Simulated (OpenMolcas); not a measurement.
## Multiconfigurational calculation for Ni²⁺

Ni²⁺, among 4 point charges of −0.98 e at 2.03 Å, tetrahedron (Td), whose field is part of the energies. Computed at this level: state-averaged SS-CASPT2, IPEA shift 0.25, imaginary shift 0.1 hartree, closed shells 3s 3p correlated, active space 8 electrons in the shell 3d, basis ANO-RCC-VDZP, DKH2 scalar Hamiltonian, spin-orbit coupling by RASSI with atomic mean-field integrals (OpenMolcas).

## Input
```
&GATEWAY
Coord
1

Ni 0.0 0.0 0.0
Basis=ANO-RCC-VDZP
Group=NoSym
NoMove
AngMom=0.0 0.0 0.0
AMFI
XField
4 Angstrom 0
1.172021 1.172021 1.172021 -0.980000
1.172021 -1.172021 -1.172021 -0.980000
-1.172021 1.172021 -1.172021 -0.980000
-1.172021 -1.172021 1.172021 -0.980000
&SEWARD
&RASSCF
FileOrb=start.orb
Symmetry=1
Spin=3
nActEl=8 0 0
Inactive=9
Ras2=5
CIRoot=10 10 1
SDav=10
CIMx=300
Iter=120 100
PrWF=0.3
OrbListing=Nothing
MaxOrb=0
>>> COPY $Project.JobIph JOB001
&RASSCF
FileOrb=start.orb
Symmetry=1
Spin=1
nActEl=8 0 0
Inactive=9
Ras2=5
CIRoot=15 15 1
SDav=15
CIMx=300
Iter=120 100
PrWF=0.3
OrbListing=Nothing
MaxOrb=0
>>> COPY $Project.JobIph JOB002
&RASSI
NrOfJobIphs=2 10 15
1 2 3 4 5 6 7 8 9 10
1 2 3 4 5 6 7 8 9 10 11 12 13 14 15
IphNames
JOB001
JOB002
EJob
SpinOrbit
DIPRint=1.0
SOCoupling=1000.0
Subsets=2
Property=9
'ANGMOM' 1 'ANGMOM' 2 'ANGMOM' 3 'MLTPL  1' 1 'MLTPL  1' 2 'MLTPL  1' 3
'AMFI' 1 'AMFI' 2 'AMFI' 3
SOProperty=3
'ANGMOM' 1 'ANGMOM' 2 'ANGMOM' 3
>>> COPY JOB001 $Project.JobIph
&CASPT2
Multistate=10 1 2 3 4 5 6 7 8 9 10
NoMult
Frozen=5
IPEA=0.25
Imaginary=0.1
MaxIter=60
WThr=0.0 0.3 0.05
PrWF=0.5
NoMix
>>> COPY JOB002 $Project.JobIph
&CASPT2
Multistate=15 1 2 3 4 5 6 7 8 9 10 11 12 13 14 15
NoMult
Frozen=5
IPEA=0.25
Imaginary=0.1
MaxIter=60
WThr=0.0 0.3 0.05
PrWF=0.5
NoMix
```

The file start.orb holds starting orbitals from an earlier step. A driver script formed the levels outside the program, from RASSI's spin-orbit matrix and the CASPT2 energies (for multi-state variants, the effective Hamiltonian), averaged over the components of each term or state. The log and the time are those of the CASPT2 step.

Command:
```bash
OMP_NUM_THREADS=1 MOLCAS_MEM=1689 MOLCAS_PROJECT=a pymolcas a.inp > a.log  # once for each step of the input, in one work folder
```

## The program's output (extracts)
```
--- CASPT2 ---
Orbital specifications:
      -----------------------

      Symmetry species                           1
                                                 a
      Frozen orbitals                            5
      Inactive orbitals                          4
      Active orbitals                            5
      Secondary orbitals                        20
      Deleted orbitals                           0
      Number of basis functions                 34
Type of calculation                        SS-CASPT2
      Fock operator                              state-specific
      IPEA shift                                 0.25
      Real shift                                 0.00
      Imaginary shift                            0.10
      The input orbitals will be transformed to quasi-canonical
Reference energy:       -1520.2293845992
      E2 (Non-variational):      -0.4629172136
      Shift correction:          -0.0001264097
      E2 (Variational):          -0.4630436233
      Total energy:           -1520.6924282225
      Residual norm:              0.0000002796
      Reference weight:           0.93521
      Contributions to the CASPT2 correlation energy
      Active & Virtual Only:         -0.2303564255
      One Inactive Excited:          -0.1785228300
      Two Inactive Excited:          -0.0540379581
Reference energy:       -1520.2293845992
      E2 (Non-variational):      -0.4639639685
      Shift correction:          -0.0001278257
      E2 (Variational):          -0.4640917942
      Total energy:           -1520.6934763934
      Residual norm:              0.0000002738
      Reference weight:           0.93485
      Contributions to the CASPT2 correlation energy
      Active & Virtual Only:         -0.2310493207
      One Inactive Excited:          -0.1788283895
      Two Inactive Excited:          -0.0540862584
::    CASPT2 Root  1     Total energy:  -1520.69242822
::    CASPT2 Root  2     Total energy:  -1520.69347639
::    CASPT2 Root  3     Total energy:  -1520.69340027
::    CASPT2 Root  4     Total energy:  -1520.68897157
::    CASPT2 Root  5     Total energy:  -1520.68880832
::    CASPT2 Root  6     Total energy:  -1520.68902881
::    CASPT2 Root  7     Total energy:  -1520.68413560
::    CASPT2 Root  8     Total energy:  -1520.61632274
::    CASPT2 Root  9     Total energy:  -1520.61628335
::    CASPT2 Root 10     Total energy:  -1520.61617561
--- CASPT2 ---
Orbital specifications:
      -----------------------

      Symmetry species                           1
                                                 a
      Frozen orbitals                            5
      Inactive orbitals                          4
      Active orbitals                            5
      Secondary orbitals                        20
      Deleted orbitals                           0
      Number of basis functions                 34
Type of calculation                        SS-CASPT2
      Fock operator                              state-specific
      IPEA shift                                 0.25
      Real shift                                 0.00
      Imaginary shift                            0.10
      The input orbitals will be transformed to quasi-canonical
Reference energy:       -1520.1553693841
      E2 (Non-variational):      -0.4800768446
      Shift correction:          -0.0001364277
      E2 (Variational):          -0.4802132723
      Total energy:           -1520.6355826563
      Residual norm:              0.0000001383
      Reference weight:           0.93157
      Contributions to the CASPT2 correlation energy
      Active & Virtual Only:         -0.2379846096
      One Inactive Excited:          -0.1804626128
      Two Inactive Excited:          -0.0616296221
Reference energy:       -1520.1553693841
      E2 (Non-variational):      -0.4802150257
      Shift correction:          -0.0001364462
      E2 (Variational):          -0.4803514720
      Total energy:           -1520.6357208561
      Residual norm:              0.0000001355
      Reference weight:           0.93154
      Contributions to the CASPT2 correlation energy
      Active & Virtual Only:         -0.2379953144
      One Inactive Excited:          -0.1805881157
      Two Inactive Excited:          -0.0616315957
::    CASPT2 Root  1     Total energy:  -1520.63558266
::    CASPT2 Root  2     Total energy:  -1520.63572086
::    CASPT2 Root  3     Total energy:  -1520.63547771
::    CASPT2 Root  4     Total energy:  -1520.63369709
::    CASPT2 Root  5     Total energy:  -1520.63370861
::    CASPT2 Root  6     Total energy:  -1520.59076926
::    CASPT2 Root  7     Total energy:  -1520.59080211
::    CASPT2 Root  8     Total energy:  -1520.59049198
::    CASPT2 Root  9     Total energy:  -1520.58920921
::    CASPT2 Root 10     Total energy:  -1520.58918771
::    CASPT2 Root 11     Total energy:  -1520.58723813
::    CASPT2 Root 12     Total energy:  -1520.58778825
::    CASPT2 Root 13     Total energy:  -1520.58900718
::    CASPT2 Root 14     Total energy:  -1520.58870001
::    CASPT2 Root 15     Total energy:  -1520.45522060
```

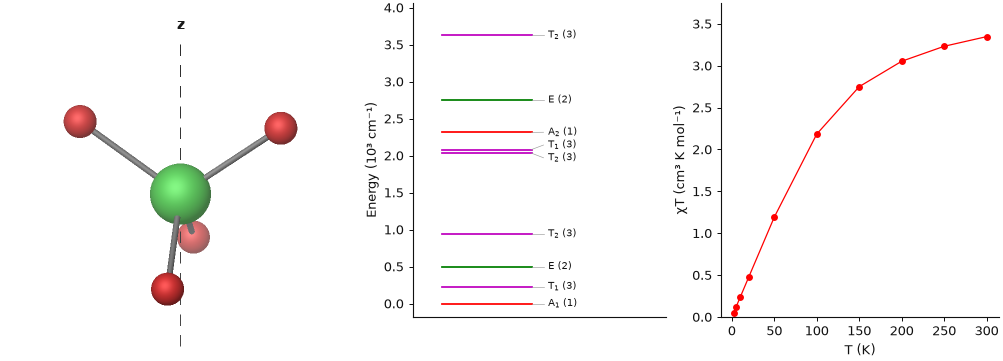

Fig. 1: Ni²⁺ (3d⁸) among 4 point charges of −0.98 e at 2.03 Å, arranged as: tetrahedron (Td), with its levels and susceptibility. Labels give the representation in O, Td, D4 or D3 as the site allows (double group for half-integer spin) where it could be assigned and, in brackets, the degeneracy; spin-free states, where drawn, share the zero of the spin-orbit levels. Powder susceptibility by Van Vleck's formula. The ground level is A₁, non-degenerate, 100 % from states of spin multiplicity 3. The next level lies at 231 cm⁻¹ (T₁). χT is 0.0478 cm³ K mol⁻¹ at 2 K and 3.35 at 300 K, an effective moment of 5.17 μB.

## Results in brief

- outcome: converged; degenerate states are split by up to 388 cm⁻¹
- energy of the lowest spin-free term: −1520.69310 hartree
- energy of the lowest spin-orbit level: −1520.69790 hartree
- CASPT2 correlation energy: −0.4637 hartree
- largest spread among components of a term: 388.3 cm⁻¹
- lowest reference weight: 0.927
- hardware: 1 thread of Arm Neoverse V2, 24 GiB of memory available, shared host
- wall time: 1.9 s

## Remarks

The components of ¹T1, which symmetry makes degenerate, are split by 388 cm⁻¹ in CASPT2, and those of 3 more by over 50 cm⁻¹. This is an artefact; the levels of such states rest on averages and are uncertain by about as much. Limits: point charges lack covalency, field too small at true ligand charges.
